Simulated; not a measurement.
CdTe: single-point calculation

CdTe (8 atoms in the cell), computed with DFT LDA, scalar-relativistic, plane waves, PAW, PAW set soft_1, no spin polarisation.

The structure derives from a Materials Project entry. Figures and captions count atoms from 1; the log counts them from 0 in places.

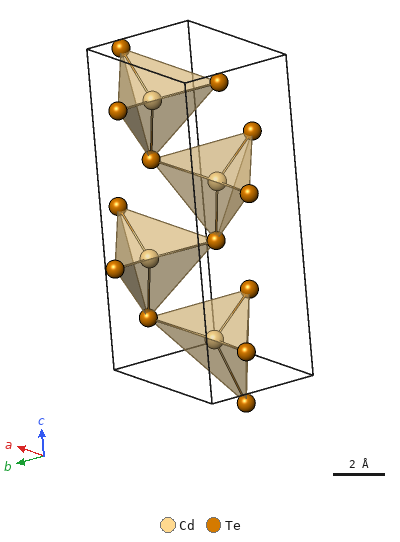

**Figure 1.** The input geometry (polyhedral view of the cell of the calculation, set on other vectors, seen at an oblique angle; polyhedra are completed across the faces of the cell). An atom can appear more than once, as a periodic image.

Summary:

| quantity | value |
| --- | --- |
| outcome | converged |
| space group (tolerance 0.01 Å) | P1 (1) |
| electrons treated | 144 |
| free energy | −59783.4594 eV |
| Fermi energy | 7.914 eV |
| gap on the k-point mesh | 0.48 eV |
| pressure | −0.40 GPa |
| largest force (length of the vector) | 0.692 eV/Å |
| hardware | 2 threads of Arm Neoverse V2, 24 GiB of memory available, shared host |
| wall time | 76 s (CPU time 2.5 min) |
| peak memory | 1 GiB |

Notes:

The program warns: the PAW datasets were made with another functional.

Input file:
```yaml
crystal:
  lattice:
    - [-4.5248924148, 0.0, 0.0]
    - [-2.2624462074, -3.9186717806, 0.0]
    - [-1.0055316477, -0.8708159512, 14.8571423475]
  atoms:
    - { symbol: Cd, position: [0.2603932079, 0.1874530826, 0.6564611285] }
    - { symbol: Cd, position: [0.3159487635, 0.2985641937, 0.1564611285] }
    - { symbol: Cd, position: [0.5659487635, 0.4652308603, 0.9064611285] }
    - { symbol: Cd, position: [0.6215043191, 0.5763419714, 0.4064611285] }
    - { symbol: Te, position: [0.2396067921, 0.1458802508, 0.8435388715] }
    - { symbol: Te, position: [0.2951623476, 0.2569913619, 0.3435388715] }
    - { symbol: Te, position: [0.6562734587, 0.6458802508, 0.0935388715] }
    - { symbol: Te, position: [0.6007179032, 0.5347691397, 0.5935388715] }
basis:
  ecutwfc: 420
kpoints:
  mp_grid: { grid: [7, 7, 2] }
hamiltonian:
  xc: lda
  pseudopotentials: { kind: paw, paw: { folder: soft_1 } }
scf:
  occupations: { method: gaussian, width: 0.05 }
output:
  forces: true
  stress: true
  eigenvalues: true
  write_density: true
  write_potential: true
  elf: true
  volumetric_format: npy
```

Launched with:
```bash
dft run input.yaml --threads 2 --pin off --max-ram 4096MiB --backend cpu --events-out ev --progress --plain --runs-dir out
```

What the program printed:
```
Warning: [file] the record states the generating functional pbe (its physics header spells it `PBE`), which answers neither for hamiltonian.xc's functional nor for the lda family's — results may be inconsistent (PPs are generated against a specific XC)
Warning: [file] the record states the generating functional pbe (its physics header spells it `PBE`), which answers neither for hamiltonian.xc's functional nor for the lda family's — results may be inconsistent (PPs are generated against a specific XC)
Engine: dft, aarch64-unknown-linux-gnu
Pseudopotentials: kind: paw
Pseudopotential: Cd, paw, valence charge 20, recommended cutoff 420 eV (normal), [file]
Pseudopotential: Te, paw, valence charge 16, recommended cutoff 420 eV (normal), [file]
Functional definition: SPW92
  exchange = slater_x
  correlation = pw_c
Crystal: 8 atoms, lattice volume = 263.440 Å³
Basis set: ecut = 420 eV, 5133 PW (Γ)
Bands: 87, of which v1, the nominal top of the filled ones, is band 72 counted from 1 (71 counted from 0)
Symmetry: 1 space group operations
Space group: P1 (ITA 1), of the structure as read, at distance tolerance 6.4e-5 Å
k-points: 50 of 98 (time reversal used)
Non-local potential: Cd, projectors of the file, l = 0: 3, l = 1: 2, l = 2: 2, l = 3: 1
Non-local potential: Te, projectors of the file, l = 0: 2, l = 1: 2, l = 2: 2, l = 3: 1
PAW form: soft (Blöchl's): semilocal exchange-correlation on the pseudo side does not see the compensation charge
PAW frozen core: Cd, regenerated for the run's functional, and the local potential with it (the file was generated under x = pbe(κ = 0.804, μ = 0.2195149727645171), c = pbe(β = 0.06672455060314922))
PAW frozen core: Te, regenerated for the run's functional, and the local potential with it (the file was generated under x = pbe(κ = 0.804, μ = 0.2195149727645171), c = pbe(β = 0.06672455060314922))
PAW one-centre angular grid: Cd, 590 points (default); XC on 64 Gauss nodes
PAW one-centre angular grid: Te, 590 points (default); XC on 64 Gauss nodes
Initial density: superposition of atomic densities (chi_scale 0.1, normalization cell, long waves kept (reshape's long-wave potential 0.00 eV rms))
Initial wavefunctions: pseudopotential atomic-orbital guess
Functional: x = slater, c = lda
SCF iter   1: F=—  HF=-59783.677711 eV  |F-HF|=—  |Δ(HF+E_count)|=         —  Δρ=1.89e-2  dr2=7.60e-1  ethr=3.10e-3  ⟨swp⟩=6.9  Hψ=17006  notcnv=0  defer=103
preconditioner: auto → Resta (q_TF=auto, 2.467 Å⁻¹)  ε∞=3.9  [insulator: Δε(μ)=0.503 eV  Ē_g=11.367 eV  σ=0.050 eV  W_gap=1.00  n_scr=64 (ndim 8)  ℏωp=19.4 eV  f_vac=0.131  D(μ)=0.00/eV (n_scr^D=0)  ε∞_Penn≈3.9]
SCF iter   2: F=—  HF=-59783.489736 eV  |F-HF|=—  |Δ(HF+E_count)|=   1.88e-1  Δρ=9.50e-3  dr2=2.03e-1  ethr=5.27e-4  ⟨swp⟩=3.0  Hψ=8122  notcnv=0  defer=506
SCF iter   3: F=—  HF=-59783.464771 eV  |F-HF|=—  |Δ(HF+E_count)|=   2.50e-2  Δρ=3.30e-3  dr2=2.54e-2  ethr=1.41e-4  ⟨swp⟩=3.0  Hψ=7166  notcnv=0  defer=506
SCF iter   4: F=—  HF=-59783.459167 eV  |F-HF|=—  |Δ(HF+E_count)|=   5.60e-3  Δρ=6.68e-4  dr2=1.57e-3  ethr=1.76e-5  ⟨swp⟩=2.0  Hψ=7251  notcnv=0  defer=506
SCF iter   5: F=—  HF=-59783.459194 eV  |F-HF|=—  |Δ(HF+E_count)|=   2.72e-5  Δρ=2.47e-4  dr2=2.74e-4  ethr=1.09e-6  ⟨swp⟩=2.9  Hψ=8041  notcnv=0  defer=506
SCF iter   6: F=—  HF=-59783.459300 eV  |F-HF|=—  |Δ(HF+E_count)|=   1.06e-4  Δρ=5.22e-5  dr2=1.72e-5  ethr=1.90e-7  ⟨swp⟩=2.0  Hψ=4444  notcnv=0  defer=506
SCF iter   7: F=—  HF=-59783.459363 eV  |F-HF|=—  |Δ(HF+E_count)|=   6.32e-5  Δρ=1.94e-5  dr2=3.52e-6  ethr=1.19e-8  ⟨swp⟩=2.6  Hψ=6986  notcnv=0  defer=506
SCF iter   8: F=—  HF=-59783.459363 eV  |F-HF|=—  |Δ(HF+E_count)|=   4.72e-7  Δρ=6.88e-6  dr2=2.38e-7  ethr=2.44e-9  ⟨swp⟩=2.7  Hψ=5921  notcnv=0  defer=506
SCF iter   9: F=-59783.459363 eV  HF=-59783.459363 eV  |F-HF|=1.31e-9  |Δ(HF+E_count)|=   6.73e-8  Δρ=2.18e-6  dr2=1.64e-8  ethr=6.94e-11  ⟨swp⟩=17.7  Hψ=35588  notcnv=0
SCF 1 converged in 9 iterations: F = -59783.459363 eV  dr2 = 1.64e-8
  greatest PAW one-centre occupation: 1.001 electrons in one spin orbital (limit 2), on the Cd atom at site 0 (counted from 0), in its partial waves of l = 0
```

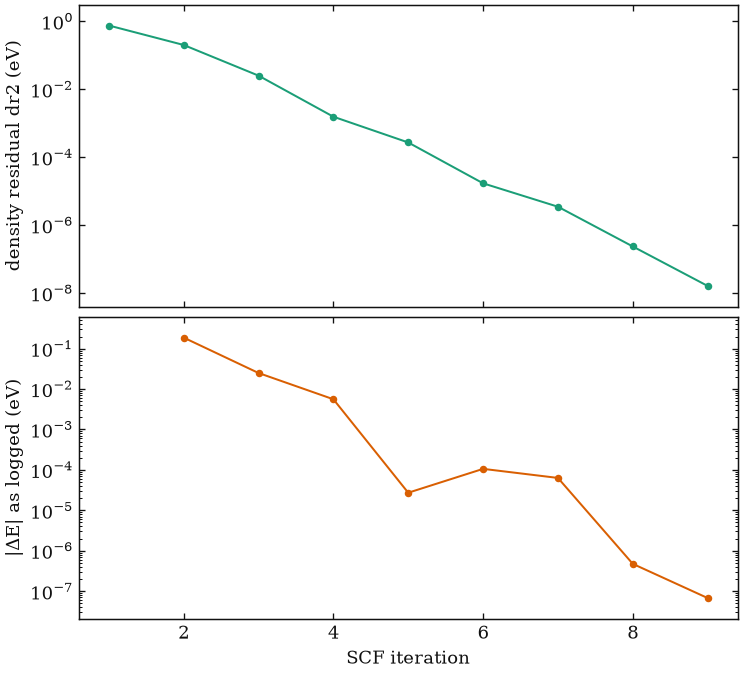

**Figure 2.** Convergence of the self-consistent field: density residual dr2 and size of the energy change against the SCF iteration. The residual falls at every step.

```
SCF converged after 9 iterations
Free energy (F): -59783.459363 eV
Harris-Foulkes:  -59783.459363 eV  (|F-HF|=1.31e-9)
Internal energy: -59783.459363 eV  (E = F + TS)
E sigma→0 (E₀):  -59783.459363 eV
Fermi energy:    7.913589 eV
--- Per-component energies (eV) ---
  E_band       = -3145.172340
  E_kinetic    = 2460.138969
  E_local      = -22940.774225  (includes V_loc(G=0)·N_el)
  E_nonlocal   = 796.511207
  E_hartree    = 10785.411241
  E_xc         = -1110.151724
  E_vxc        = -1194.376862  (∫ρ·V_xc dr)
  E_paw        = -33933.184222  (= ΣΔE_a)
  E_vpaw       = -3837.493634  (= ΣTr[D̂ρ^β])
  E_aug_tail   = 0.001396  (compensation charges beyond the density's cutoff)
  E_ewald      = -15847.192851
  E_core_change = 5.780846  (= ΣΔE_core)
  E_smearing   = -0.000000  (= −TS)
  E_closure    = -0.000000  (closes the sum)
  Σ components = -59783.459363   (vs F -59783.459363, Δ=0.00e0)
--- Forces (eV/Å), atoms counted from 1 ---
  atom   1  Cd    -0.01253505    -0.02311706    -0.07651523
  atom   2  Cd     0.01956604    -0.04810666     0.01172094
  atom   3  Cd    -0.22441226    -0.16880853     0.38288513
  atom   4  Cd     0.00219506    -0.00033755    -0.07568550
  atom   5  Te    -0.05500447    -0.09454443     0.16376648
  atom   6  Te     0.01816644     0.02435270     0.09397703
  atom   7  Te     0.24929260     0.31297336    -0.56399575
  atom   8  Te     0.00273516    -0.00240867     0.06385214
  max |Σ_I F_I| component: 5.24e-6 eV/Å
--- Stress (GPa, compression-positive) ---
       -0.506443      -0.466787       0.601834
       -0.466787      -0.063579       0.650318
        0.601834       0.650318      -0.616668
  P = ⅓ Tr σ = -0.3956 GPa (-3.956 kbar)
--- Band table (eV; the first three rows and the last of 50) ---
  k-point 0: bands = ["-94.5395", "-94.4525", "-94.3223", "-94.2508", "-55.6924", "-55.6745", "-55.6591", "-55.5929", "-55.5872", "-55.5859", "-55.4619", "-55.4575", "-55.4564", "-55.3954", "-55.3886", "-55.3775", "-28.6432", "-28.6355", "-28.6291", "-28.6164", "-28.6153", "-28.4793", "-28.4787", "-28.4786", "-28.4688", "-28.4686", "-28.3524", "-28.3513", "-28.3502", "-28.3423", "-28.3401", "-28.2518", "-28.2464", "-28.2191", "-28.1937", "-28.1913", "-3.9216", "-3.6874", "-3.5417", "-3.2668", "-0.9043", "-0.9005", "-0.8123", "-0.8105", "-0.8091", "-0.6841", "-0.6837", "-0.6513", "-0.6402", "-0.6235", "-0.5951", "-0.5820", "-0.5649", "-0.5638", "-0.5184", "-0.4362", "-0.4353", "-0.3681", "-0.3543", "-0.1432", "3.0106", "4.6282", "4.8713", "6.7713", "6.7910", "7.0044", "7.1167", "7.2569", "7.3073", "7.5394", "7.6178", "7.6724", "8.1547", "9.1420", "9.4573", "9.5910", "11.8903", "11.9559", "12.2319", "12.2836", "12.4888", "12.5767", "12.6299", "12.7765", "13.1351", "13.3226", "13.4218"]
  k-point 1: bands = ["-94.5395", "-94.4525", "-94.3223", "-94.2508", "-55.6924", "-55.6745", "-55.6591", "-55.5929", "-55.5872", "-55.5859", "-55.4619", "-55.4575", "-55.4564", "-55.3954", "-55.3886", "-55.3775", "-28.6432", "-28.6355", "-28.6291", "-28.6164", "-28.6153", "-28.4793", "-28.4787", "-28.4786", "-28.4688", "-28.4686", "-28.3524", "-28.3513", "-28.3503", "-28.3423", "-28.3401", "-28.2518", "-28.2464", "-28.2191", "-28.1937", "-28.1913", "-3.9084", "-3.7299", "-3.5027", "-3.2762", "-0.9043", "-0.9005", "-0.8120", "-0.8101", "-0.8043", "-0.6875", "-0.6841", "-0.6746", "-0.6454", "-0.6377", "-0.5954", "-0.5943", "-0.5649", "-0.5637", "-0.4362", "-0.4354", "-0.3807", "-0.3680", "-0.3497", "-0.2471", "3.3976", "3.6612", "6.1168", "6.3679", "6.8007", "6.8096", "6.9911", "7.0726", "7.2810", "7.4118", "7.5922", "7.6036", "8.9685", "9.2231", "9.3187", "9.3925", "11.8506", "11.9857", "12.0280", "12.2317", "12.2836", "12.6174", "12.6456", "12.9740", "13.1342", "13.2171", "13.7959"]
  k-point 2: bands = ["-94.5395", "-94.4525", "-94.3223", "-94.2508", "-55.6924", "-55.6745", "-55.6591", "-55.5929", "-55.5872", "-55.5860", "-55.4619", "-55.4575", "-55.4565", "-55.3954", "-55.3886", "-55.3775", "-28.6432", "-28.6355", "-28.6291", "-28.6164", "-28.6153", "-28.4793", "-28.4786", "-28.4785", "-28.4688", "-28.4686", "-28.3523", "-28.3513", "-28.3503", "-28.3423", "-28.3401", "-28.2518", "-28.2463", "-28.2191", "-28.1936", "-28.1913", "-3.8520", "-3.6328", "-3.4879", "-3.2256", "-0.8829", "-0.8692", "-0.8073", "-0.7933", "-0.7669", "-0.6668", "-0.6621", "-0.6494", "-0.6392", "-0.6107", "-0.5866", "-0.5747", "-0.5627", "-0.5333", "-0.4812", "-0.4353", "-0.4274", "-0.3726", "-0.3535", "-0.0986", "3.1195", "4.5031", "4.7367", "5.8634", "6.1580", "6.4499", "6.5163", "6.5724", "6.8274", "7.0732", "7.3863", "7.5007", "9.2144", "9.9456", "10.1525", "10.3226", "11.5155", "11.8091", "11.9580", "12.2839", "12.4849", "12.6850", "12.9600", "13.0476", "13.2390", "13.5445", "13.7151"]
  k-point 49: bands = ["-94.5395", "-94.4525", "-94.3223", "-94.2508", "-55.6924", "-55.6746", "-55.6591", "-55.5929", "-55.5872", "-55.5860", "-55.4619", "-55.4576", "-55.4565", "-55.3955", "-55.3886", "-55.3776", "-28.6432", "-28.6352", "-28.6291", "-28.6162", "-28.6153", "-28.4793", "-28.4787", "-28.4782", "-28.4688", "-28.4684", "-28.3520", "-28.3515", "-28.3500", "-28.3422", "-28.3400", "-28.2518", "-28.2460", "-28.2191", "-28.1937", "-28.1910", "-3.5308", "-3.3868", "-3.2567", "-3.0330", "-0.8152", "-0.7794", "-0.7266", "-0.6979", "-0.6580", "-0.6542", "-0.6386", "-0.6030", "-0.5869", "-0.5547", "-0.5450", "-0.5112", "-0.4682", "-0.4272", "-0.4175", "-0.3500", "-0.1818", "-0.0659", "0.0120", "0.0976", "2.9537", "3.1128", "3.2634", "3.4639", "4.9988", "5.1723", "5.5110", "5.6725", "5.8455", "6.1257", "6.2661", "6.6308", "9.7043", "10.2781", "10.6161", "10.8086", "11.3805", "11.8065", "12.0391", "12.2329", "12.5051", "12.9224", "14.2657", "14.3448", "14.8013", "15.0564", "15.3477"]
```

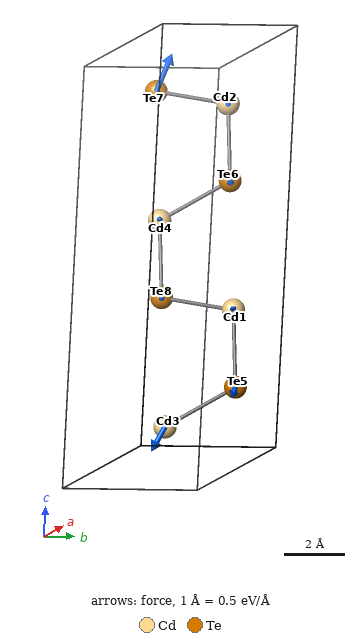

**Figure 3.** Forces on the atoms as blue arrows (ball-and-stick view of the cell of the calculation, set on other vectors, seen at an oblique angle; atoms are numbered from 1 in the order of the input). The largest act on Te7 (0.69 eV/Å); Cd3 (0.47 eV/Å). The geometry is not a stationary point of this energy.

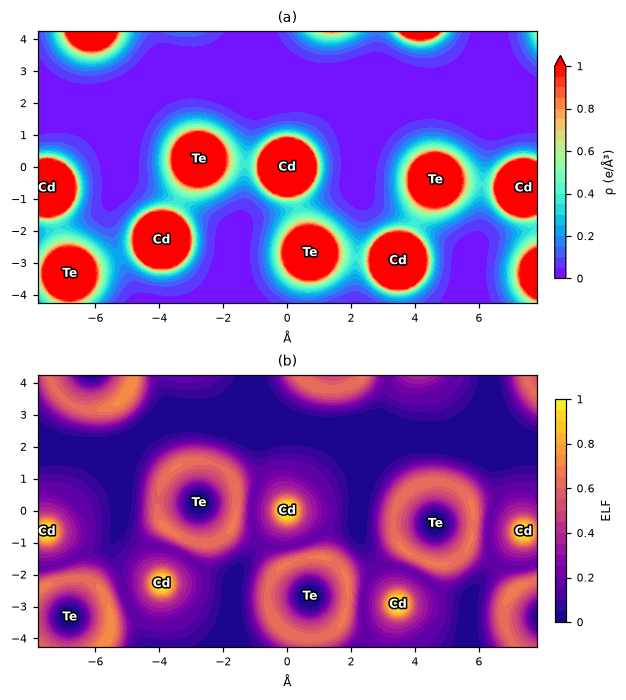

**Figure 4.** (a) valence electron density; (b) ELF on the (11̄0) plane of the conventional cell. Atoms in the plane: Cd and Te. Cd–Te (2.77 Å): ρ at the midpoint is about 0.37 e/Å³; the ELF peaks at about 0.65 in the valence shell of Te, 1.2 Å from its nucleus, and drops to about 0.20 between the two atoms. Cd–Te (3.08 Å): ρ at the midpoint is about 0.23 e/Å³; the ELF peaks at about 0.70 in the valence shell of Te, 1.3 Å from its nucleus, and drops to about 0.15 between the two atoms. Away from the nuclei the density in this plane falls to 0.006 e/Å³ at its lowest. The strong features right at Cd lie inside the PAW spheres (semicore, d or f shells) and say nothing about bonding. Core electrons are frozen (PAW), so the fields are smoothed inside the atomic spheres.

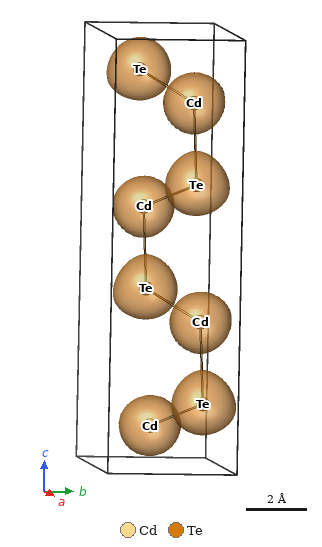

**Figure 5.** Isosurface of the valence charge density (pseudo) at 0.5 e/Å³ (orange), seen slightly off an axis. Sticks mark near contacts. The outline is the cell set on symmetry axes. At this value the density breaks into separate islands; it holds about 80 % of the electrons treated as valence (semicore included). It is pinched off along the Cd–Te (2.77 Å) and Cd–Te (3.08 Å) contacts. On the grid the lowest density along these lines, outside the cores, is 0.36 e/Å³ (Cd–Te, 2.77 Å) and 0.21 e/Å³ (Cd–Te, 3.08 Å).

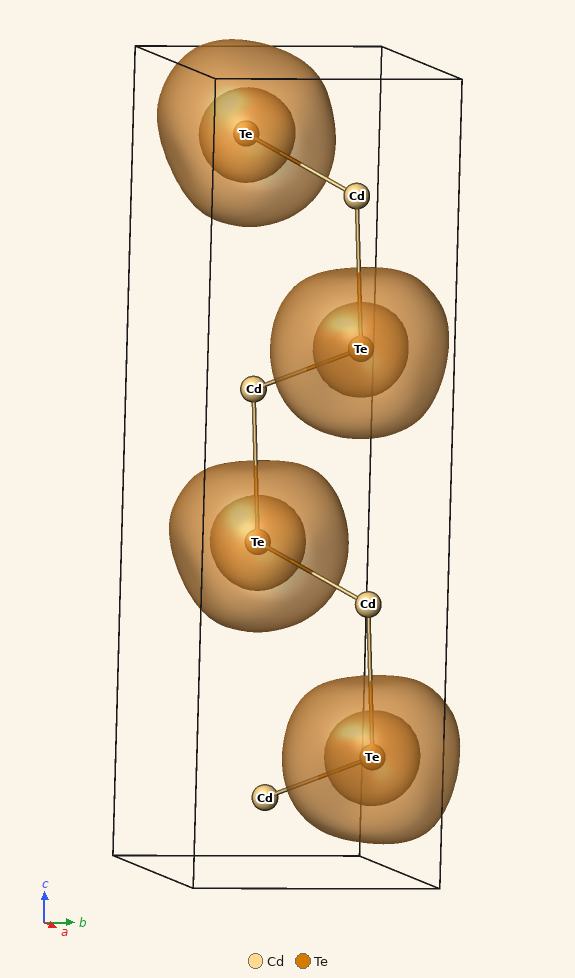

**Figure 6.** Isosurface of the electron localisation function at 0.45 (orange), seen slightly off an axis. Only the valence region is drawn (cores and ρ < 0.01 e/Å³ removed). Sticks mark near contacts. The outline is the cell set on symmetry axes. Values along the shortest contacts: Cd–Te (2.77 Å): the ELF peaks at about 0.65 in the valence shell of Te, 1.2 Å from its nucleus, and drops to about 0.20 between the two atoms. Cd–Te (3.08 Å): the ELF peaks at about 0.70 in the valence shell of Te, 1.3 Å from its nucleus, and drops to about 0.15 between the two atoms.
